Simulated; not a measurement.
## Run report: LaAg, elastic-constant calculation (part 1 of 2)

System: LaAg (2 atoms in the cell).
Method: DFT, PBEsol, PAW with the program's default frozen-core files, scalar-relativistic; elastic constants from stresses of strained cells, no spin polarisation.

The structure derives from a Materials Project entry. It belongs to a series of runs on one base structure; here: at 10 GPa, PAW files. Figures and captions count atoms from 1; the log counts them from 0 in places.

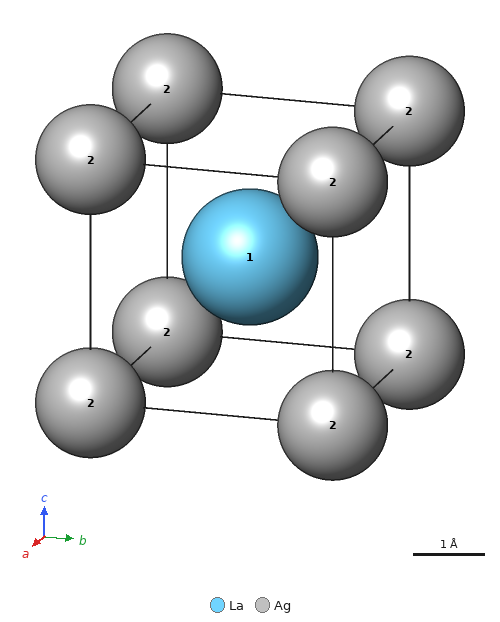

Figure 1. The input geometry (spheres-only view of the cell of the calculation, seen slightly off an axis; atoms are numbered from 1 in the order of the input).

### Input file
```yaml
crystal:
  lattice:
    - [3.59222719373, 0.0, 0.0]
    - [0.0, 3.59222719373, 0.0]
    - [0.0, 0.0, 3.5963719416]
  atoms:
    - { symbol: La, position: [0.5, 0.5, 0.5] }
    - { symbol: Ag, position: [0.0, 0.0, 0.0] }
kpoints:
  mp_grid: { grid: [12, 12, 12] }
scf:
  occupations: { method: fermi_dirac, width: 0.08 }
hamiltonian:
  xc: pbesol
  pseudopotentials: { kind: paw }
elastic:
  mode: relaxed_ion
  stencil: two_point
  amplitude: 0.005
```

Run as:
```bash
dft run input.yaml --threads 1 --pin off --max-ram 2560MiB --backend cpu --events-out ev --progress --plain --runs-dir out
```

### Output
```
Engine: dft, x86_64-unknown-linux-gnu
Pseudopotentials: kind: paw
Pseudopotential: La, paw, valence charge 11, recommended cutoff 420 eV (normal), La.paw
Pseudopotential: Ag, paw, valence charge 19, recommended cutoff 420 eV (normal), Ag.paw
Functional definition: PBEsol
  exchange = pbesol_x
  correlation = pbesol_c
Crystal: 2 atoms, lattice volume = 46.408 Å³
Basis set: ecut = 420 eV, 925 PW (Γ), exchange–correlation on 50×50×50 points (8 copies of the dense FFT grid, shifted against one another)
Bands: 19, of which v1, the nominal top of the filled ones, is band 15 counted from 1 (14 counted from 0)
Symmetry: 16 space group operations
Space group: P4/mmm (ITA 123), of the structure as read, at distance tolerance 3.6e-5 Å
k-points: 196 of 1728
Non-local potential: La, projectors of the file, l = 0: 3, l = 1: 2, l = 2: 2, l = 3: 3
Non-local potential: Ag, projectors of the file, l = 0: 3, l = 1: 2, l = 2: 2, l = 3: 1
PAW form: soft (Blöchl's): semilocal exchange-correlation on the pseudo side does not see the compensation charge
PAW frozen core: La, regenerated for the run's functional, and the local potential with it (the file was generated under x = pbe(κ = 0.804, μ = 0.2195149727645171), c = pbe(β = 0.06672455060314922))
PAW frozen core: Ag, regenerated for the run's functional, and the local potential with it (the file was generated under x = pbe(κ = 0.804, μ = 0.2195149727645171), c = pbe(β = 0.06672455060314922))
PAW one-centre angular grid: La, 590 points (default); XC on 64 Gauss nodes
PAW one-centre angular grid: Ag, 590 points (default); XC on 64 Gauss nodes
Initial density: superposition of atomic densities (neutral atoms: chi_scale 0, normalization atom), corrected by the library's trained network
Initial wavefunctions: pseudopotential atomic-orbital guess
Functional: x = pbesol(κ = 0.804, μ = 0.12345679012345678), c = pbesol(β = 0.046)
SCF iter   1: F=—  HF=-13683.818172 eV  |F-HF|=—  |Δ(HF+E_count)|=         —  Δρ=6.36e-3  dr2=1.79e-2  ethr=1.77e-3  ⟨swp⟩=3.3  Hψ=14317  notcnv=0
preconditioner: auto → Kerker (q_TF=auto, 2.537 Å⁻¹)  [metal: Δε(μ)=0.056 eV  Ē_g=9.271 eV  σ=0.080 eV  W_gap=0.17  n_scr=18 (ndim 8)  ℏωp=24.4 eV  f_vac=0.000  D(μ)=2.05/eV (n_scr^D=18)]
SCF iter   2: F=—  HF=-13683.814065 eV  |F-HF|=—  |Δ(HF+E_count)|=   4.11e-3  Δρ=1.88e-3  dr2=1.11e-3  ethr=5.95e-5  ⟨swp⟩=2.1  Hψ=7750  notcnv=0
SCF iter   3: F=—  HF=-13683.813931 eV  |F-HF|=—  |Δ(HF+E_count)|=   1.34e-4  Δρ=1.08e-3  dr2=4.06e-4  ethr=3.69e-6  ⟨swp⟩=1.8  Hψ=4037  notcnv=0
SCF iter   4: F=—  HF=-13683.813887 eV  |F-HF|=—  |Δ(HF+E_count)|=   4.41e-5  Δρ=1.59e-4  dr2=8.28e-6  ethr=1.35e-6  ⟨swp⟩=2.4  Hψ=6217  notcnv=0
SCF iter   5: F=—  HF=-13683.813889 eV  |F-HF|=—  |Δ(HF+E_count)|=   2.48e-6  Δρ=5.00e-5  dr2=1.14e-6  ethr=2.76e-8  ⟨swp⟩=2.1  Hψ=6539  notcnv=0
SCF iter   6: F=—  HF=-13683.813887 eV  |F-HF|=—  |Δ(HF+E_count)|=   2.76e-6  Δρ=7.89e-6  dr2=2.45e-8  ethr=3.80e-9  ⟨swp⟩=2.1  Hψ=5677  notcnv=0
SCF iter   7: F=—  HF=-13683.813887 eV  |F-HF|=—  |Δ(HF+E_count)|=   5.52e-9  Δρ=9.09e-7  dr2=4.75e-10  ethr=8.17e-11  ⟨swp⟩=2.1  Hψ=6704  notcnv=0
SCF iter   8: F=—  HF=-13683.813887 eV  |F-HF|=—  |Δ(HF+E_count)|=  1.35e-10  Δρ=1.84e-7  dr2=1.69e-11  ethr=1.58e-12  ⟨swp⟩=2.1  Hψ=6742  notcnv=0
SCF iter   9: F=—  HF=-13683.813887 eV  |F-HF|=—  |Δ(HF+E_count)|=  7.28e-12  Δρ=4.30e-8  dr2=8.39e-13  ethr=5.63e-14 (applied; sched 1.00e-12)  ⟨swp⟩=2.0  Hψ=6003  notcnv=0
SCF iter  10: F=-13683.813887 eV  HF=-13683.813887 eV  |F-HF|=1.82e-12  |Δ(HF+E_count)|=  3.64e-12  Δρ=6.33e-9  dr2=1.43e-14  ethr=1.00e-12  ⟨swp⟩=5.9  Hψ=14245  notcnv=0
SCF 1 converged in 10 iterations: F = -13683.813887 eV  dr2 = 1.43e-14
  greatest PAW one-centre occupation: 1.001 electrons in one spin orbital (limit 2), on the Ag atom at site 1 (counted from 0), in its partial waves of l = 0
Crystal: 2 atoms, lattice volume = 46.176 Å³
Basis set: ecut = 420 eV, 907 PW (Γ), exchange–correlation on 50×50×50 points (8 copies of the dense FFT grid, shifted against one another)
Symmetry: 8 space group operations
k-points: 343 of 1728
Initial density: handed on by an earlier stage of this run
Initial wavefunctions: those handed on with the density
iter 1 solved again at ethr=2.59e-6 eV; its pass at ethr=3.10e-3 eV (dr2=7.77e-4 eV) is discarded
SCF iter   1: F=—  HF=-13683.799285 eV  |F-HF|=—  |Δ(HF+E_count)|=         —  Δρ=9.92e-4  dr2=8.24e-4  ethr=2.59e-6  ⟨swp⟩=2.1  Hψ=44140  notcnv=0
preconditioner: auto → Kerker (q_TF=auto, 2.539 Å⁻¹)  [metal: Δε(μ)=0.014 eV  Ē_g=9.311 eV  σ=0.080 eV  W_gap=0.04  n_scr=18 (ndim 8)  ℏωp=24.4 eV  f_vac=0.000  D(μ)=2.08/eV (n_scr^D=18)]
SCF iter   2: F=—  HF=-13683.799112 eV  |F-HF|=—  |Δ(HF+E_count)|=   1.73e-4  Δρ=4.24e-4  dr2=1.24e-4  ethr=2.59e-6  ⟨swp⟩=2.0  Hψ=8559  notcnv=0
SCF iter   3: F=—  HF=-13683.799079 eV  |F-HF|=—  |Δ(HF+E_count)|=   3.37e-5  Δρ=1.91e-4  dr2=3.20e-5  ethr=4.14e-7  ⟨swp⟩=2.3  Hψ=9283  notcnv=0
SCF iter   4: F=—  HF=-13683.799072 eV  |F-HF|=—  |Δ(HF+E_count)|=   6.58e-6  Δρ=3.88e-5  dr2=6.17e-7  ethr=1.07e-7  ⟨swp⟩=2.1  Hψ=9190  notcnv=0
SCF iter   5: F=—  HF=-13683.799067 eV  |F-HF|=—  |Δ(HF+E_count)|=   5.27e-6  Δρ=1.31e-5  dr2=6.60e-8  ethr=2.06e-9  ⟨swp⟩=2.1  Hψ=11412  notcnv=0
SCF iter   6: F=—  HF=-13683.799067 eV  |F-HF|=—  |Δ(HF+E_count)|=   1.03e-8  Δρ=1.24e-6  dr2=7.46e-10  ethr=2.20e-10  ⟨swp⟩=2.1  Hψ=11213  notcnv=0
SCF iter   7: F=—  HF=-13683.799067 eV  |F-HF|=—  |Δ(HF+E_count)|=  4.37e-11  Δρ=2.66e-7  dr2=3.83e-11  ethr=2.49e-12  ⟨swp⟩=2.1  Hψ=11787  notcnv=0
SCF iter   8: F=—  HF=-13683.799067 eV  |F-HF|=—  |Δ(HF+E_count)|=  7.28e-12  Δρ=5.32e-8  dr2=1.36e-12  ethr=1.28e-13 (applied; sched 1.00e-12)  ⟨swp⟩=2.0  Hψ=9584  notcnv=0
SCF iter   9: F=-13683.799067 eV  HF=-13683.799067 eV  |F-HF|=0.00e0  |Δ(HF+E_count)|=  3.64e-12  Δρ=1.49e-8  dr2=8.20e-14  ethr=1.00e-12  ⟨swp⟩=5.6  Hψ=26266  notcnv=0
SCF 2 converged in 9 iterations: F = -13683.799067 eV  dr2 = 8.20e-14
Crystal: 2 atoms, lattice volume = 46.640 Å³
iter 1 solved again at ethr=8.73e-10 eV; its pass at ethr=3.10e-3 eV (dr2=2.62e-7 eV) is discarded
SCF iter   1: F=—  HF=-13683.828009 eV  |F-HF|=—  |Δ(HF+E_count)|=         —  Δρ=1.92e-5  dr2=2.61e-7  ethr=8.73e-10  ⟨swp⟩=2.5  Hψ=43667  notcnv=0
preconditioner: auto → Kerker (q_TF=auto, 2.535 Å⁻¹)  [metal: Δε(μ)=0.026 eV  Ē_g=9.295 eV  σ=0.080 eV  W_gap=0.08  n_scr=18 (ndim 8)  ℏωp=24.3 eV  f_vac=0.000  D(μ)=2.06/eV (n_scr^D=18)]
SCF iter   2: F=—  HF=-13683.828011 eV  |F-HF|=—  |Δ(HF+E_count)|=   2.28e-6  Δρ=1.22e-5  dr2=1.08e-7  ethr=8.70e-10  ⟨swp⟩=1.0  Hψ=6517  notcnv=0
SCF iter   3: F=—  HF=-13683.828011 eV  |F-HF|=—  |Δ(HF+E_count)|=   2.18e-8  Δρ=3.83e-6  dr2=8.79e-9  ethr=3.59e-10  ⟨swp⟩=2.7  Hψ=10999  notcnv=0
SCF iter   4: F=—  HF=-13683.828011 eV  |F-HF|=—  |Δ(HF+E_count)|=   1.91e-9  Δρ=1.08e-6  dr2=2.02e-10  ethr=2.93e-11  ⟨swp⟩=2.0  Hψ=9660  notcnv=0
SCF iter   5: F=—  HF=-13683.828011 eV  |F-HF|=—  |Δ(HF+E_count)|=  1.58e-10  Δρ=2.07e-7  dr2=1.33e-11  ethr=6.75e-13 (applied; sched 1.00e-12)  ⟨swp⟩=2.4  Hψ=11572  notcnv=0
SCF iter   6: F=—  HF=-13683.828011 eV  |F-HF|=—  |Δ(HF+E_count)|=  3.64e-12  Δρ=5.72e-8  dr2=7.25e-13  ethr=4.44e-14 (applied; sched 1.00e-12)  ⟨swp⟩=2.4  Hψ=11513  notcnv=0
SCF iter   7: F=-13683.828011 eV  HF=-13683.828011 eV  |F-HF|=0.00e0  |Δ(HF+E_count)|=  3.64e-12  Δρ=1.00e-8  dr2=3.53e-14  ethr=1.00e-12  ⟨swp⟩=5.2  Hψ=24356  notcnv=0
SCF 3 converged in 7 iterations: F = -13683.828011 eV  dr2 = 3.53e-14
iter 1 solved again at ethr=2.57e-6 eV; its pass at ethr=3.10e-3 eV (dr2=7.71e-4 eV) is discarded
SCF iter   1: F=—  HF=-13683.799277 eV  |F-HF|=—  |Δ(HF+E_count)|=         —  Δρ=9.90e-4  dr2=8.19e-4  ethr=2.57e-6  ⟨swp⟩=2.1  Hψ=25318  notcnv=0
preconditioner: auto → Kerker (q_TF=auto, 2.539 Å⁻¹)  [metal: Δε(μ)=0.014 eV  Ē_g=9.312 eV  σ=0.080 eV  W_gap=0.04  n_scr=18 (ndim 8)  ℏωp=24.4 eV  f_vac=0.000  D(μ)=2.08/eV (n_scr^D=18)]
SCF iter   2: F=—  HF=-13683.799105 eV  |F-HF|=—  |Δ(HF+E_count)|=   1.72e-4  Δρ=4.22e-4  dr2=1.23e-4  ethr=2.57e-6  ⟨swp⟩=2.0  Hψ=4889  notcnv=0
SCF iter   3: F=—  HF=-13683.799072 eV  |F-HF|=—  |Δ(HF+E_count)|=   3.34e-5  Δρ=1.90e-4  dr2=3.17e-5  ethr=4.09e-7  ⟨swp⟩=2.3  Hψ=5369  notcnv=0
SCF iter   4: F=—  HF=-13683.799065 eV  |F-HF|=—  |Δ(HF+E_count)|=   6.57e-6  Δρ=3.87e-5  dr2=6.16e-7  ethr=1.06e-7  ⟨swp⟩=2.1  Hψ=5297  notcnv=0
SCF iter   5: F=—  HF=-13683.799062 eV  |F-HF|=—  |Δ(HF+E_count)|=   3.75e-6  Δρ=1.31e-5  dr2=6.57e-8  ethr=2.05e-9  ⟨swp⟩=2.1  Hψ=6555  notcnv=0
SCF iter   6: F=—  HF=-13683.799062 eV  |F-HF|=—  |Δ(HF+E_count)|=   1.02e-8  Δρ=1.24e-6  dr2=7.48e-10  ethr=2.19e-10  ⟨swp⟩=2.1  Hψ=6474  notcnv=0
SCF iter   7: F=—  HF=-13683.799062 eV  |F-HF|=—  |Δ(HF+E_count)|=  3.27e-11  Δρ=2.64e-7  dr2=3.73e-11  ethr=2.49e-12  ⟨swp⟩=2.1  Hψ=6752  notcnv=0
SCF iter   8: F=—  HF=-13683.799062 eV  |F-HF|=—  |Δ(HF+E_count)|=    0.00e0  Δρ=5.28e-8  dr2=1.33e-12  ethr=1.24e-13 (applied; sched 1.00e-12)  ⟨swp⟩=2.0  Hψ=5551  notcnv=0
SCF iter   9: F=-13683.799062 eV  HF=-13683.799062 eV  |F-HF|=3.64e-12  |Δ(HF+E_count)|=  3.64e-12  Δρ=1.49e-8  dr2=8.14e-14  ethr=1.00e-12  ⟨swp⟩=5.5  Hψ=14976  notcnv=0
SCF 4 converged in 9 iterations: F = -13683.799062 eV  dr2 = 8.14e-14
iter 1 solved again at ethr=8.92e-10 eV; its pass at ethr=3.10e-3 eV (dr2=2.68e-7 eV) is discarded
SCF iter   1: F=—  HF=-13683.828008 eV  |F-HF|=—  |Δ(HF+E_count)|=         —  Δρ=1.88e-5  dr2=2.56e-7  ethr=8.92e-10  ⟨swp⟩=2.5  Hψ=25019  notcnv=0
SCF iter   2: F=—  HF=-13683.828011 eV  |F-HF|=—  |Δ(HF+E_count)|=   2.17e-6  Δρ=1.20e-5  dr2=1.05e-7  ethr=8.52e-10  ⟨swp⟩=1.0  Hψ=3724  notcnv=0
SCF iter   3: F=—  HF=-13683.828011 eV  |F-HF|=—  |Δ(HF+E_count)|=   2.24e-8  Δρ=3.78e-6  dr2=8.54e-9  ethr=3.51e-10  ⟨swp⟩=2.7  Hψ=6174  notcnv=0
SCF iter   4: F=—  HF=-13683.828011 eV  |F-HF|=—  |Δ(HF+E_count)|=   1.87e-9  Δρ=1.04e-6  dr2=1.99e-10  ethr=2.85e-11  ⟨swp⟩=2.0  Hψ=5607  notcnv=0
SCF iter   5: F=—  HF=-13683.828011 eV  |F-HF|=—  |Δ(HF+E_count)|=  1.26e-10  Δρ=2.08e-7  dr2=1.34e-11  ethr=6.64e-13 (applied; sched 1.00e-12)  ⟨swp⟩=2.5  Hψ=6610  notcnv=0
SCF iter   6: F=—  HF=-13683.828011 eV  |F-HF|=—  |Δ(HF+E_count)|=  3.64e-12  Δρ=5.68e-8  dr2=7.12e-13  ethr=4.46e-14 (applied; sched 1.00e-12)  ⟨swp⟩=2.5  Hψ=6717  notcnv=0
SCF iter   7: F=-13683.828011 eV  HF=-13683.828011 eV  |F-HF|=3.64e-12  |Δ(HF+E_count)|=    0.00e0  Δρ=1.02e-8  dr2=3.56e-14  ethr=1.00e-12  ⟨swp⟩=5.1  Hψ=13894  notcnv=0
SCF 5 converged in 7 iterations: F = -13683.828011 eV  dr2 = 3.56e-14
Basis set: ecut = 420 eV, 913 PW (Γ), exchange–correlation on 50×50×50 points (8 copies of the dense FFT grid, shifted against one another)
Symmetry: 4 space group operations
k-points: 518 of 1728
iter 1 solved again at ethr=1.29e-7 eV; its pass at ethr=3.10e-3 eV (dr2=3.88e-5 eV) is discarded
```

The PBEsol elastic-constant run behind this (2 atoms in its input) needed 1.8 min of wall time on one thread of Intel Xeon Platinum 8488C (Sapphire Rapids), with a peak memory of 0.73 GiB. The host was shared with other jobs. The program was a development build.
